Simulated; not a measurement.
# Bands, cutoff and cost in G0W0 for GaS (P6_3/mmc), part 2 of 2

Wanted: a G0W0 gap for GaS (P6_3/mmc) that is converged in bands and cutoff, or an estimate of the limit.

G0W0 on PBE, plane waves, PAW. Known limits of the many-body steps: not at the basis limit; no spin-orbit coupling.

So far. Step 4 (1278 empty bands, screening to 220 eV): Against the run with 6×6×2 mesh, 594 empty bands, screening to 132 eV, the gap moves by +0.07 eV. Step 5 (Changing the frequency model: 6×6×2 mesh, 1278 empty …): Against the run with 6×6×2 mesh, 1278 empty bands, screening to 220 eV, the gap moves by −0.02 eV.

### 6. Changing the files and raising the bands: 6×6×2 mesh, 1894 empty bands, screening to 286 eV, hard PAW files

Other atomic data (hard PAW) test the pseudisation: the cutoff goes from 420 to 1020 eV and the valence electrons from 76 to 108, which opens shells that were frozen. Bands and screening cutoff change too, so the step is no clean test of the files.

input.yaml

```yaml
crystal:
  lattice:
    - [3.585, 0.0, 0.0]
    - [-1.7925, 3.1047010726, 0.0]
    - [0.0, 0.0, 15.5]
  atoms:
    - { symbol: Ga, position: [0.3333333333, 0.6666666667, 0.17] }
    - { symbol: Ga, position: [0.6666666667, 0.3333333333, 0.67] }
    - { symbol: Ga, position: [0.3333333333, 0.6666666667, 0.33] }
    - { symbol: Ga, position: [0.6666666667, 0.3333333333, 0.83] }
    - { symbol: S, position: [0.3333333333, 0.6666666667, 0.6] }
    - { symbol: S, position: [0.6666666667, 0.3333333333, 0.1] }
    - { symbol: S, position: [0.3333333333, 0.6666666667, 0.9] }
    - { symbol: S, position: [0.6666666667, 0.3333333333, 0.4] }
kpoints:
  mp_grid: { grid: [6, 6, 2] }
hamiltonian:
  xc: pbe
  pseudopotentials: { kind: paw, source: dft }
scf:
  occupations: { method: fixed }
gw:
  n_empty_bands: 1894
  ecut_chi: 286.0
  qp_bands: [v2, c2]
  qp_kpoints: band_edges
  screening: { model: contour_deformation }
```

Started as:

```sh
dft run input.yaml --threads 3 --pin off --max-ram 64512MiB --backend cuda --events-out ev --progress --plain --runs-dir out --devices 1 --max-vram 24GiB  # rebuilt from the run's record
```

Numbers of over 12 decimals in the logs are rounded to 6 here.

Log:

```text
GPUs: using 1 of 1 available (devices: 1).
[...]
GPU FFT provider: cuFFT
GPU libraries: cuBLAS 13.8.2, cuFFT 12.4.0, cuSOLVER 12.3.4
Crystal: 8 atoms, lattice volume = 172.520 Å³
Basis set: ecut = 1020 eV, 12837 PW (Γ)
Bands: 65, of which v1, the nominal top of the filled ones, is band 54 counted from 1 (53 counted from 0)
Symmetry: 24 space group operations
[...]
k-points: 14 of 72
[...]
1    56      9.1998   -10.8294    -4.1210   -15.1537  0.7819     9.4036     9.4032  root
[...]
13    53      5.2765   -16.6568     1.6136   -14.1029  0.7597     4.3216     4.3362  root
    13    54      5.2765   -16.6568     1.6136   -14.1029  0.7597     4.3216     4.3362  root
    13    55      9.1121    -7.2170    -3.6655   -10.9166  0.7922     9.1462     9.1462  root
    13    56      9.1121    -7.2170    -3.6655   -10.9166  0.7922     9.1462     9.1462  root
[key lines of the parts left out:]
SCF converged after 9 iterations
Free energy (F): -37269.210601 eV
Fermi energy:    7.111678 eV
```

It took 4.9 min on 1 × NVIDIA H100 80GB HBM3 (shared by 3 runs) with 3 threads of AMD EPYC 7R13 (Zen 3), shared host; peak memory 16 GiB.

Numbers from this step:

```
bands summed                                 : 1948
RPA ε∞ on this mesh (eigenvalues)            : 5.325, 6.814, 6.814
plane waves in the screening matrix          : 1843
G0W0 gap on the mesh                         : 2.482 eV
k of the valence top                         : 0, 0, 0
k of the conduction bottom                   : 0, -0.5, 0
starting gap on the mesh                     : 1.577 eV
least direct G0W0 gap on the computed points : 2.710 eV
```

Against the run with 6×6×2 mesh, 1278 empty bands, screening to 220 eV, the gap moves by +0.02 eV.

### 7. Convergence and cost

Times are wall times on 1 × NVIDIA H100 80GB HBM3 (shared by 3 runs) with 3 threads of AMD EPYC 7R13 (Zen 3), shared host, good to a factor of about two.

| mesh | files | frequency | bands summed | cutoff (eV) | start (eV) | G0W0 (eV) | time | host memory (GiB) |
| --- | --- | --- | --- | --- | --- | --- | --- | --- |
| 6×6×2 | default PAW | contour deformation | 248 | 66 | 1.576 | 2.243 | 16 s | 1.4 |
| 6×6×2 | default PAW | contour deformation | 632 | 132 | 1.576 | 2.393 | 39 s | 2.5 |
| 6×6×2 | default PAW | contour deformation | 1316 | 220 | 1.576 | 2.458 | 85 s | 5.7 |
| 6×6×2 | default PAW | plasmon pole | 1316 | 220 | 1.576 | 2.435 | 3.2 min | 10 |
| 6×6×2 | hard PAW | contour deformation | 1948 | 286 | 1.577 | 2.482 | 4.9 min | 16 |

The parts of the quasiparticle energy at the two band edges (eV; QP = start + Σx + Σc − Vxc):

| run | edge | start | Σx | Σc | Vxc | Z | QP |
| --- | --- | --- | --- | --- | --- | --- | --- |
| 248 bands | valence top | 6.35 | -17.55 | 1.68 | -15.52 | 0.77 | 6.01 |
| 248 bands | conduction bottom | 7.93 | -8.09 | -3.38 | -11.79 | 0.80 | 8.25 |
| 632 bands | valence top | 6.35 | -17.55 | 1.35 | -15.52 | 0.76 | 5.67 |
| 632 bands | conduction bottom | 7.93 | -8.09 | -3.56 | -11.79 | 0.79 | 8.07 |
| 1316 bands | valence top | 6.35 | -17.55 | 1.19 | -15.52 | 0.76 | 5.52 |
| 1316 bands | conduction bottom | 7.93 | -8.09 | -3.65 | -11.79 | 0.79 | 7.98 |

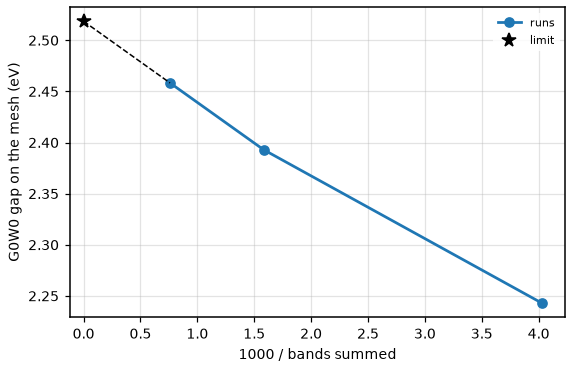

The gap against one over the number of bands; the dashed line carries the two highest rungs to the limit.

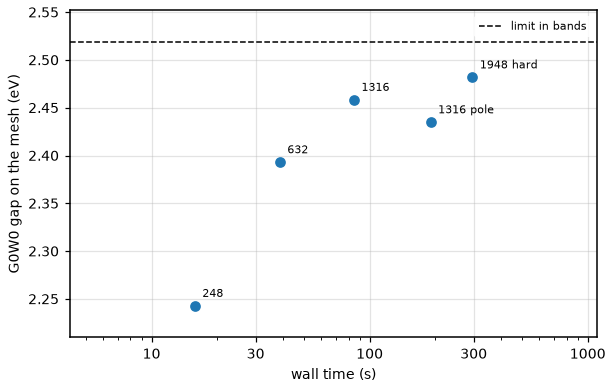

Result against wall time.

### 8. What came out

```
248 bands, 66 eV                    : 2.243 eV
632 bands, 132 eV                   : 2.393 eV
1316 bands, 220 eV                  : 2.458 eV
estimated limit in bands and cutoff : 2.52 eV
mesh and start                      : 6×6×2, PBE
```

What this shows: A line in one over the bands through the two highest rungs gives 2.52 eV, +0.06 eV from the top rung; the pair below gives 2.49 eV, in fair agreement. The rungs stand 0.28 eV (248 bands), 0.13 eV (632 bands) and 0.06 eV (1316 bands) from it. From 248 to 1316 bands the gap moves by +0.22 eV while the time grows 5.4-fold. Σc changes by −0.49 eV at the valence top and −0.27 eV at the conduction bottom, so both edges matter. The plasmon-pole model gives −0.02 eV against contour deformation, 3 % of the correction (the least direct gap moves by +0.05 eV), and saved no time in this program. With hard PAW files and 1948 bands the gap is 2.48 eV; the line for the default PAW files gives 2.48 eV at that count, a difference of +0.004 eV that holds the line's own error too. The cheapest rung within 0.1 eV of this estimate is that with 1316 bands (85 s). The many-body steps are scalar-relativistic: spin-orbit coupling is not in them.

[Paths, hosts, dates, memory and timing lines, banners, echoed tables and standing remarks are left out of the program output.]

[Logs are printed without paths, hosts, clocks, repeated set-up lines and the standing remarks that a program may print on its own settings, such as how far it seeks lower states.]

[Runs of the session that timed out or met a known fault of the program may be left out.]

[Cells called generated may have been cut or substituted from an entry of the Crystallography Open Database or the Materials Project.]

[Hosts, paths, dates, database ids (printed as entryN), source tags and the programs' standing remarks are cut or masked in the printed files.]
